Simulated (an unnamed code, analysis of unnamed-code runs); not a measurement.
## V_Br in LiBr (Fm-3m), charge 0

How does the lattice of LiBr (Fm-3m) respond to V_Br at charge 0, and which states lie at the filling edge? The model is a cell of 54 host atoms with 1 Br taken out.

Program: the unnamed code. Level of theory: plane-wave PAW DFT, PBE; relaxation and single points of a defect supercell. Results are calculated unless marked as measured.

## Step 1: The starting structure

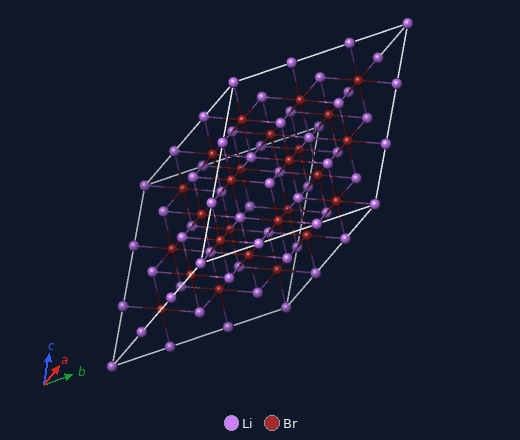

Start, viewed from a free direction; lithium purple, bromine red. Bonds to atoms that aren't drawn are left out. Some periodic images of atoms are drawn too.

The cell holds 53 atoms: 27 Li and 26 Br. Cell: a = 11.686 Å, b = 11.686 Å, c = 11.686 Å, α = 60.0°, β = 60.0°, γ = 60.0°. It derives from LiBr (space group Fm-3m). Nearest the centre at fractional (0.500, 0.500, 0.500): Li46 at 2.75 Å, Li50 at 2.75 Å, Li34 at 2.75 Å, Li28 at 2.75 Å, Li44 at 2.75 Å, Li32 at 2.75 Å, Br26 at 3.90 Å, Br24 at 3.90 Å.

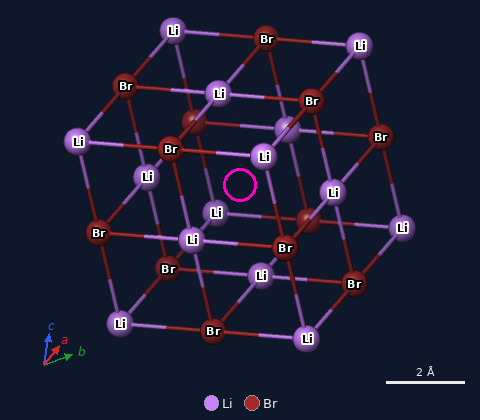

The atoms within 5 Å of the centre. A ring marks the centre wherever it is empty.

The host's dielectric constants go in as inputs: 3.56 for the electrons alone, 12.63 with the ions, from a response run on this crystal (DFPT, PBEsol) at that run's own cell.

The cell's shortest repeat is 11.7 Å.

The run is spin-polarised, with the moment locked to 1 μB.

## Step 2: Relaxation, PBE

Random displacements of about 0.05 Å break the site symmetry at the start, so that the relaxation can reach a distorted minimum if there is one. Forces are taken at the zone centre alone. The electron count is odd, so at least one spin is unpaired; this run locks the moment at 1 μB.

Contents of q0_M1.relax_smeared/input.yaml:

```yaml
crystal:
  lattice:
    - [0.0, 8.26332067, 8.26332067]
    - [8.26332067, 0.0, 8.26332067]
    - [8.26332067, 8.26332067, 0.0]
  atoms:
    - { symbol: Li, position: [0.0, 0.0, 0.0] }
    - { symbol: Br, position: [0.16666667, 0.16666667, 0.16666667] }
    - { symbol: Li, position: [0.0, 0.0, 0.33333333] }
    - { symbol: Br, position: [0.16666667, 0.16666667, 0.5] }
    - { symbol: Li, position: [0.0, 0.0, 0.66666667] }
    - { symbol: Br, position: [0.16666667, 0.16666667, 0.83333333] }
    - { symbol: Li, position: [0.0, 0.33333333, 0.0] }
    - { symbol: Br, position: [0.16666667, 0.5, 0.16666667] }
    - { symbol: Li, position: [0.0, 0.33333333, 0.33333333] }
    - { symbol: Br, position: [0.16666667, 0.5, 0.5] }
    - { symbol: Li, position: [0.0, 0.33333333, 0.66666667] }
    - { symbol: Br, position: [0.16666667, 0.5, 0.83333333] }
    - { symbol: Li, position: [0.0, 0.66666667, 0.0] }
    - { symbol: Br, position: [0.16666667, 0.83333333, 0.16666667] }
    - { symbol: Li, position: [0.0, 0.66666667, 0.33333333] }
    - { symbol: Br, position: [0.16666667, 0.83333333, 0.5] }
    - { symbol: Li, position: [0.0, 0.66666667, 0.66666667] }
    - { symbol: Br, position: [0.16666667, 0.83333333, 0.83333333] }
    - { symbol: Li, position: [0.33333333, 0.0, 0.0] }
    - { symbol: Br, position: [0.5, 0.16666667, 0.16666667] }
    - { symbol: Li, position: [0.33333333, 0.0, 0.33333333] }
    - { symbol: Br, position: [0.5, 0.16666667, 0.5] }
    - { symbol: Li, position: [0.33333333, 0.0, 0.66666667] }
    - { symbol: Br, position: [0.5, 0.16666667, 0.83333333] }
    - { symbol: Li, position: [0.33333333, 0.33333333, 0.0] }
    - { symbol: Br, position: [0.5, 0.5, 0.16666667] }
    - { symbol: Li, position: [0.33333333, 0.33333333, 0.33333333] }
    - { symbol: Li, position: [0.33333333, 0.33333333, 0.66666667] }
    - { symbol: Br, position: [0.5, 0.5, 0.83333333] }
    - { symbol: Li, position: [0.33333333, 0.66666667, 0.0] }
    - { symbol: Br, position: [0.5, 0.83333333, 0.16666667] }
    - { symbol: Li, position: [0.33333333, 0.66666667, 0.33333333] }
    - { symbol: Br, position: [0.5, 0.83333333, 0.5] }
    - { symbol: Li, position: [0.33333333, 0.66666667, 0.66666667] }
    - { symbol: Br, position: [0.5, 0.83333333, 0.83333333] }
    - { symbol: Li, position: [0.66666667, 0.0, 0.0] }
    - { symbol: Br, position: [0.83333333, 0.16666667, 0.16666667] }
    - { symbol: Li, position: [0.66666667, 0.0, 0.33333333] }
    - { symbol: Br, position: [0.83333333, 0.16666667, 0.5] }
    - { symbol: Li, position: [0.66666667, 0.0, 0.66666667] }
    - { symbol: Br, position: [0.83333333, 0.16666667, 0.83333333] }
    - { symbol: Li, position: [0.66666667, 0.33333333, 0.0] }
    - { symbol: Br, position: [0.83333333, 0.5, 0.16666667] }
    - { symbol: Li, position: [0.66666667, 0.33333333, 0.33333333] }
    - { symbol: Br, position: [0.83333333, 0.5, 0.5] }
    - { symbol: Li, position: [0.66666667, 0.33333333, 0.66666667] }
    - { symbol: Br, position: [0.83333333, 0.5, 0.83333333] }
    - { symbol: Li, position: [0.66666667, 0.66666667, 0.0] }
    - { symbol: Br, position: [0.83333333, 0.83333333, 0.16666667] }
    - { symbol: Li, position: [0.66666667, 0.66666667, 0.33333333] }
    - { symbol: Br, position: [0.83333333, 0.83333333, 0.5] }
    - { symbol: Li, position: [0.66666667, 0.66666667, 0.66666667] }
    - { symbol: Br, position: [0.83333333, 0.83333333, 0.83333333] }
  host:
    repeats: [3, 3, 3]
    atoms:
      - { symbol: Li, position: [0.0, 0.0, 0.0] }
      - { symbol: Br, position: [0.5, 0.5, 0.5] }
basis:
  ecutwfc: 420
  xc_grid: 2
hamiltonian:
  xc: pbe
kpoints:
  mp_grid: { grid: [1, 1, 1] }
magnetization:
  spin_polarized: true
  initial_magnetization: 1
  spin_locking: { lock_magnetization: hard }
scf:
  occupations: { method: fermi_dirac, width: 0.01 }
  max_iter: 100
output:
  forces: true
  charged_corrections:
    epsilon: 3.56
    static_epsilon: 12.63
    defect_position: [0.5, 0.5, 0.5]
relax:
  f_tol: 0.01
  max_steps: 80
  random_displacement: { amplitude: 0.05, seed: 4675 }
checkpoint:
  write: "../q0_M1.relax_smeared.run"
  compress: false
  write_wavefunctions: true
  write_every: 100000
```

Command:

```
$ dft run input.yaml --threads 4 --pin off --max-ram 7536MiB --backend cpu --events-out ev --progress --plain --runs-dir out
```

Numbers of over 12 decimals in the logs are rounded to 6 here.

The log of the run:

```text
[... repeated set-up lines and file paths are left out, and long positions are rounded to six places ...]
Engine: dft, x86_64-unknown-linux-gnu
Pseudopotentials: kind: paw
Pseudopotential: Li, paw, valence charge 3, recommended cutoff 420 eV (normal), Li.paw
Pseudopotential: Br, paw, valence charge 7, recommended cutoff 420 eV (normal), Br.paw
Functional definition: PBE
  parameter kappa = 0.804
  parameter beta = 0.066725
  exchange = pbe_x(kappa = kappa, mu = beta*pi^2/3)
  correlation = pbe_c(beta = beta)
Crystal: 53 atoms, lattice volume = 1128.480 Å³
Basis set: ecut = 420 eV, 22123 PW (Γ), exchange–correlation on 160×160×160 points (8 copies of the dense FFT grid, shifted against one another)
Bands: 185, of which v1, the nominal top of the filled ones, is band 132 counted from 1 (131 counted from 0)
Symmetry: 1 space group operations
k-points: 1
Non-local potential: Li, projectors of the file, l = 0: 3, l = 1: 2, l = 2: 1
Non-local potential: Br, projectors of the file, l = 0: 2, l = 1: 2, l = 2: 2
PAW form: soft (Blöchl's): semilocal exchange-correlation on the pseudo side does not see the compensation charge
PAW one-centre angular grid: Li, 110 points (default); XC on 64 Gauss nodes
PAW one-centre angular grid: Br, 110 points (default); XC on 64 Gauss nodes
Initial density: superposition of atomic densities (chi_scale 0.1, normalization cell, long waves kept (reshape's long-wave potential 0.15 eV rms))
Starting moments: Σ|m| = 1 μB on 53 of 53 sites
Initial wavefunctions: pseudopotential atomic-orbital guess
Functional: x = pbe(κ = 0.804, μ = 0.219515), c = pbe(β = 0.066725)
iter 1 solved again at ethr=1.78e-3 eV; its pass at ethr=3.10e-3 eV (dr2=4.67e0 eV) is discarded
SCF iter   1: F=—  HF=-77967.742995 eV  |F-HF|=—  |Δ(HF+E_count)|=         —  Δρ=1.24e-2 (↑1.02e-2 ↓1.24e-2)  dr2=4.70e0  dr2_m=4.01e-2  M=1.000 μB ∫|m|=1.006 μB  β_m=0.30  ethr=1.78e-3  ⟨swp⟩=13.0  Hψ=3989  notcnv=0  defer=4
preconditioner: auto → Resta (q_TF=auto, 2.140 Å⁻¹)  ε∞=3.8  [insulator: Δε(μ)=1.732 eV  Ē_g=8.314 eV  σ=0.010 eV  W_gap=1.00  n_scr=168 (ndim 8)  ℏωp=13.9 eV  f_vac=0.000  D(μ)=0.00/eV (n_scr^D=0)  ε∞_Penn≈3.8]
spin=Collinear: Resta preconditioning applied to the charge; magnetization (m = ρ↑ − ρ↓) channel mixes plain (no charge-response kernel on spin).
SCF iter   2: F=—  HF=-77967.438421 eV  |F-HF|=—  |Δ(HF+E_count)|=   3.05e-1  Δρ=9.10e-3 (↑7.53e-3 ↓9.10e-3)  dr2=2.61e0  dr2_m=2.16e-2  M=1.000 μB ∫|m|=1.011 μB  β_m=0.65  ethr=1.78e-3  ⟨swp⟩=2.0  Hψ=436  notcnv=0  defer=68
SCF iter   3: F=—  HF=-77967.107351 eV  |F-HF|=—  |Δ(HF+E_count)|=   3.31e-1  Δρ=8.98e-4 (↑8.85e-4 ↓8.98e-4)  dr2=5.26e-2  dr2_m=6.71e-5  M=1.000 μB ∫|m|=1.041 μB  β_m=0.82  ethr=9.94e-4  ⟨swp⟩=2.5  Hψ=463  notcnv=0  defer=81
SCF iter   4: F=—  HF=-77967.143760 eV  |F-HF|=—  |Δ(HF+E_count)|=   3.64e-2  Δρ=1.81e-4 (↑1.68e-4 ↓1.81e-4)  dr2=1.80e-3  dr2_m=5.62e-6  M=1.000 μB ∫|m|=1.038 μB  β_m=0.91  ethr=2.00e-5  ⟨swp⟩=4.0  Hψ=541  notcnv=0  defer=90
SCF iter   5: F=—  HF=-77967.147366 eV  |F-HF|=—  |Δ(HF+E_count)|=   3.61e-3  Δρ=4.37e-5 (↑4.16e-5 ↓4.37e-5)  dr2=1.23e-4  dr2_m=2.90e-7  M=1.000 μB ∫|m|=1.039 μB  β_m=0.96  ethr=6.83e-7  ⟨swp⟩=2.5  Hψ=633  notcnv=0  defer=90
SCF iter   6: F=—  HF=-77967.147322 eV  |F-HF|=—  |Δ(HF+E_count)|=   4.41e-5  Δρ=8.40e-6 (↑8.40e-6 ↓7.91e-6)  dr2=5.04e-6  dr2_m=2.42e-8  M=1.000 μB ∫|m|=1.039 μB  β_m=0.98  ethr=4.67e-8  ⟨swp⟩=3.0  Hψ=582  notcnv=0  defer=90
SCF iter   7: F=-77967.147322 eV  HF=-77967.147323 eV  |F-HF|=2.83e-7  |Δ(HF+E_count)|=   1.76e-7  Δρ=2.24e-6 (↑2.24e-6 ↓2.16e-6)  dr2=4.62e-7  dr2_m=6.07e-10  M=1.000 μB ∫|m|=1.039 μB  ethr=9.51e-10  ⟨swp⟩=4.0  Hψ=1021  notcnv=0
SCF 1 converged in 7 iterations: F = -77967.147322 eV  dr2 = 4.62e-7
  greatest PAW one-centre occupation: 1.000 electrons in one spin orbital (limit 2), on the Li atom at site 43 (counted from 0), in its partial waves of l = 0
relax step   1: F+E_penalty+E_count = -77967.14732229 eV  Δ(F+E_penalty+E_count) = +0.000e0 eV  max|allowed force component| = 1.943e-1 eV/Å  Δτ_max = 0.0000 Å  (7 SCF iters, dr2 threshold 2.50e-6 eV, accepted)
[... the SCF cycles and remarks between the steps are left out from here to the last step ...]
relax step   2: F+E_penalty+E_count = -77967.00617160 eV  Δ(F+E_penalty+E_count) = +1.412e-1 eV  max|allowed force component| = 3.190e-1 eV/Å  Δτ_max = 0.1914 Å  (6 SCF iters, dr2 threshold 2.36e-6 eV, rejected (line search))
SCF iter   1: F=—  HF=-77967.233318 eV  |F-HF|=—  |Δ(HF+E_count)|=         —  Δρ=2.00e-3 (↑1.65e-3 ↓2.00e-3)  dr2=1.00e-1  dr2_m=4.96e-4  M=1.000 μB ∫|m|=1.051 μB  β_m=0.30  ethr=2.88e-4  ⟨swp⟩=9.0  Hψ=1042  notcnv=0  defer=90
SCF iter   2: F=—  HF=-77967.239271 eV  |F-HF|=—  |Δ(HF+E_count)|=   5.95e-3  Δρ=1.44e-3 (↑1.19e-3 ↓1.44e-3)  dr2=5.03e-2  dr2_m=2.73e-4  M=1.000 μB ∫|m|=1.047 μB  β_m=0.65  ethr=3.81e-5  ⟨swp⟩=2.0  Hψ=560  notcnv=0  defer=90
SCF iter   3: F=—  HF=-77967.250973 eV  |F-HF|=—  |Δ(HF+E_count)|=   1.17e-2  Δρ=1.24e-4 (↑1.12e-4 ↓1.24e-4)  dr2=7.29e-4  dr2_m=1.81e-6  M=1.000 μB ∫|m|=1.041 μB  β_m=0.82  ethr=1.91e-5  ⟨swp⟩=2.5  Hψ=456  notcnv=0  defer=90
SCF iter   4: F=—  HF=-77967.250995 eV  |F-HF|=—  |Δ(HF+E_count)|=   2.14e-5  Δρ=2.97e-5 (↑2.97e-5 ↓2.95e-5)  dr2=4.92e-5  dr2_m=9.41e-8  M=1.000 μB ∫|m|=1.041 μB  β_m=0.80  ethr=2.77e-7  ⟨swp⟩=2.5  Hψ=490  notcnv=0  defer=90
SCF iter   5: F=—  HF=-77967.251843 eV  |F-HF|=—  |Δ(HF+E_count)|=   8.48e-4  Δρ=1.09e-5 (↑1.00e-5 ↓1.09e-5)  dr2=4.81e-6  dr2_m=2.22e-8  M=1.000 μB ∫|m|=1.041 μB  β_m=0.90  ethr=1.87e-8  ⟨swp⟩=2.0  Hψ=438  notcnv=0  defer=90
SCF iter   6: F=—  HF=-77967.251844 eV  |F-HF|=—  |Δ(HF+E_count)|=   1.75e-6  Δρ=1.57e-6 (↑1.52e-6 ↓1.57e-6)  dr2=2.17e-7  dr2_m=2.62e-10  M=1.000 μB ∫|m|=1.041 μB  β_m=0.94  ethr=1.83e-9  ⟨swp⟩=2.0  Hψ=502  notcnv=0  defer=90
SCF iter   7: F=-77967.251844 eV  HF=-77967.251844 eV  |F-HF|=1.56e-9  |Δ(HF+E_count)|=   1.60e-8  Δρ=4.15e-7 (↑3.77e-7 ↓4.15e-7)  dr2=1.02e-8  dr2_m=1.20e-10  M=1.000 μB ∫|m|=1.041 μB  ethr=3.80e-11  ⟨swp⟩=4.0  Hψ=1007  notcnv=0
SCF 3 converged in 7 iterations: F = -77967.251844 eV  dr2 = 1.02e-8
relax step   3: F+E_penalty+E_count = -77967.25184442 eV  Δ(F+E_penalty+E_count) = -1.045e-1 eV  max|allowed force component| = 5.457e-3 eV/Å  Δτ_max = 0.0630 Å  (7 SCF iters, accepted)
NSCF: frozen V_eff on 1 k-points
the band table was solved once a step of the walk had ended and its energy, with any forces and stress, was formed, with the checks that follow a solve (2113 applications of the Hamiltonian). They found nothing against the state; [...]
SCF converged after 7 iterations
Stability checked in part: among states of this total moment the steps that led to this state did not find it unstable. No probe was made; neither looks for a lower state of another moment (fixed_total_moment; see scf.lower_state_search)
Magnetization: 1.0000 μB (132.0000 up, 131.0000 down)
Absolute magnetization: 1.0430 μB (∫|ρ↑−ρ↓|, with the PAW one-centre terms)
Spin contamination: 0.0010 ħ² per cell (⟨S²⟩ above its minimum at these occupations)
Per-site moments (μB) at R_I (Å): [(6.5678297353990465e-6, 1.133384), (0.0003279, 1.135660), (0.0026009, 1.135701), [... 50 left out ...]
Free energy (F): -77967.251844 eV
Harris-Foulkes:  -77967.251844 eV  (|F-HF|=1.56e-9)
Internal energy: -77967.251844 eV  (E = F + TS)
E sigma→0 (E₀):  -77967.251844 eV
Fermi energy:    5.596688 (↑ 6.042097, ↓ 3.901753) eV
--- Per-component energies (eV) ---
  E_band       = -2796.938706
  E_kinetic    = 4074.129103
  E_local      = -8633.579465  (includes V_loc(G=0)·N_el)
  E_nonlocal   = 931.819833
  E_hartree    = 2283.702532
  E_xc         = -7186.916478
  E_vxc        = -3091.707828  (∫ρ·V_xc dr)
  E_paw        = -58978.583686  (= ΣΔE_a)
  E_vpaw       = -645.005600  (= ΣTr[D̂ρ^β])
  E_aug_tail   = 0.000014  (compensation charges beyond the density's cutoff)
  E_ewald      = -10457.823697
  E_smearing   = -0.000000  (= −TS)
  E_closure    = 0.000000  (closes the sum)
  Σ components = -77967.251844   (vs F -77967.251844, Δ=0.00e0)
--- Forces (eV/Å), atoms counted from 1 ---
  atom   1  Li     0.00255224     0.00195698     0.00153801
  atom   2  Br     0.00010464     0.00273863    -0.00419862
  [... 9 atoms left out ...]
  atom  12  Br     0.00306047    -0.00022012     0.00164062
  [... 3 atoms left out ...]
  atom  16  Br    -0.00045907     0.00124207     0.00252726
  [... 11 atoms left out ...]
  atom  28  Li    -0.00139260     0.00090662     0.00299328
  atom  29  Br    -0.00226120     0.00125615    -0.00103080
  [... 1 atom left out ...]
  atom  31  Br    -0.00339939    -0.00018701    -0.00322831
  atom  32  Li     0.00255653    -0.00369520    -0.00144905
  [... 1 atom left out ...]
  atom  34  Li     0.00173207     0.00173551    -0.00245615
  [... 9 atoms left out ...]
  atom  44  Li     0.00327970    -0.00144785     0.00013372
  [... 1 atom left out ...]
  atom  46  Li     0.00299407    -0.00076552    -0.00049139
  [... 3 atoms left out ...]
  atom  50  Li     0.00171899     0.00141960    -0.00147565
  [... 3 atoms left out ...]
  max |Σ_I F_I| component: 5.60e-6 eV/Å
--- Band table (eV) ---
  k-point 0 ↑: bands = ["-42.6615", "-42.6613", "-42.6609", "-42.6606", [... 177 left out ...] "10.4602", "10.5936", "10.5971", "11.0803"]
  k-point 0 ↓: bands = ["-42.6607", "-42.6592", "-42.6590", "-42.6585", [... 177 left out ...] "10.6046", "10.6432", "10.6472", "11.0869"]
--- Relaxed structure (3 steps of the walk, 2 accepted, 0 SCFs on fresh bases) ---
  F+E_penalty+E_count = -77967.25184442 eV   max|allowed force component| = 5.457e-3 eV/Å
  atoms:
    - { symbol: Li, position: [-0.000350, -5.088509419678359e-5, -0.000535] }
    - { symbol: Br, position: [0.166344, 0.167335, 0.166131] }
    [... 9 atoms left out ...]
    - { symbol: Br, position: [0.168343, 0.500386, 0.830906] }
    [... 3 atoms left out ...]
    - { symbol: Br, position: [0.168270, 0.831789, 0.499628] }
    [... 11 atoms left out ...]
    - { symbol: Li, position: [0.331575, 0.333002, 0.667321] }
    - { symbol: Br, position: [0.499478, 0.500526, 0.830878] }
    [... 1 atom left out ...]
    - { symbol: Br, position: [0.499657, 0.832043, 0.168148] }
    - { symbol: Li, position: [0.333368, 0.666925, 0.332876] }
    [... 1 atom left out ...]
    - { symbol: Li, position: [0.332831, 0.667260, 0.666237] }
    [... 9 atoms left out ...]
    - { symbol: Li, position: [0.667546, 0.332195, 0.332519] }
    [... 1 atom left out ...]
    - { symbol: Li, position: [0.666948, 0.333141, 0.666386] }
    [... 3 atoms left out ...]
    - { symbol: Li, position: [0.666913, 0.667777, 0.331695] }
    [... 3 atoms left out ...]
```

Run time: 15 s. Hardware: 4 threads of AMD EPYC 9R45, shared host; peak memory 1.7 GiB; 37 s of CPU time.

Relaxation path:

```csv
step,energy less that of the first step (eV),largest force component (eV/Å)
1,0.0000,0.1943
2,0.1412,0.3190
3,-0.1045,0.0055
```

Relaxation step 2 was tried and not accepted.

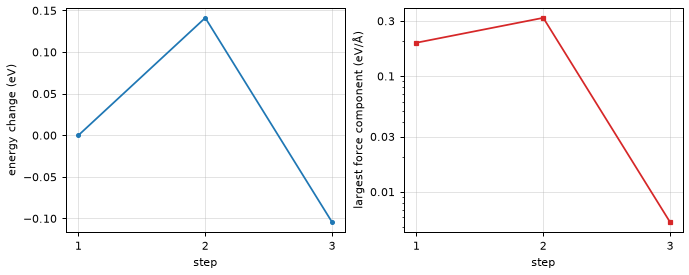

Energy and largest force along the relaxation.

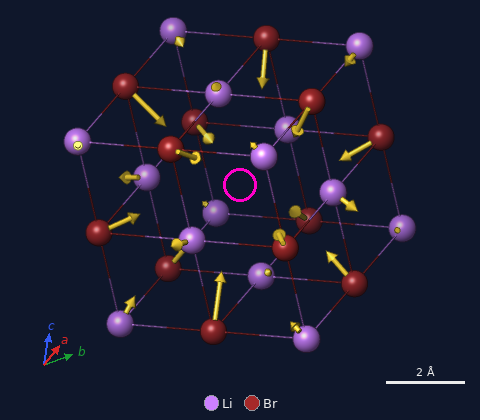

Displacements in the relaxation from the typed sites near the centre, exaggerated, the mean shift taken out; the longest in the cell stands for 0.03 Å. A ring marks the centre wherever it is empty.

The atoms that moved most (Å, from the sites as typed, ahead of the random displacement, the mean shift of all atoms taken out):

```csv
atom,dx,dy,dz,length
Br26,0.019,0.023,0.000,0.030
Br24,-0.001,-0.021,0.019,0.028
Br10,0.004,0.019,0.019,0.027
Br45,0.000,-0.022,-0.015,0.027
Br12,-0.017,0.000,0.018,0.025
Br39,0.018,-0.017,0.004,0.025
Br29,-0.016,-0.019,0.001,0.024
Br33,-0.017,-0.004,-0.015,0.023
```

The largest force component ends at 0.0055 eV/Å, within the tolerance of 0.01 eV/Å. The energy fell by 0.10 eV, counted from the randomly displaced start.

The atoms nearest to the centre after the run:

```csv
atom,distance (Å)
Li46,2.754
Li34,2.756
Li32,2.758
Li50,2.766
Li44,2.771
Li28,2.772
Br24,3.864
Br45,3.864
Br29,3.867
Br39,3.867
Br26,3.870
Br12,3.871
Br33,3.872
Br10,3.873
Br22,3.875
Br43,3.875
```

(Part 1 of 2 ends here.)

[Logs are printed without paths, hosts, clocks, repeated set-up lines and the standing remarks that a program may print on its own settings, such as how far it seeks lower states.]

[Hosts, paths, dates, database ids (printed as entryN), source tags and the programs' standing remarks are cut or masked in the printed files.]

[A defect's name tells the site on which it was built; relaxed atoms can leave that site.]

[For some hosts the program warned that the k-mesh of the response run may be too coarse for force constants and the static dielectric constant; such warnings are not shown here.]
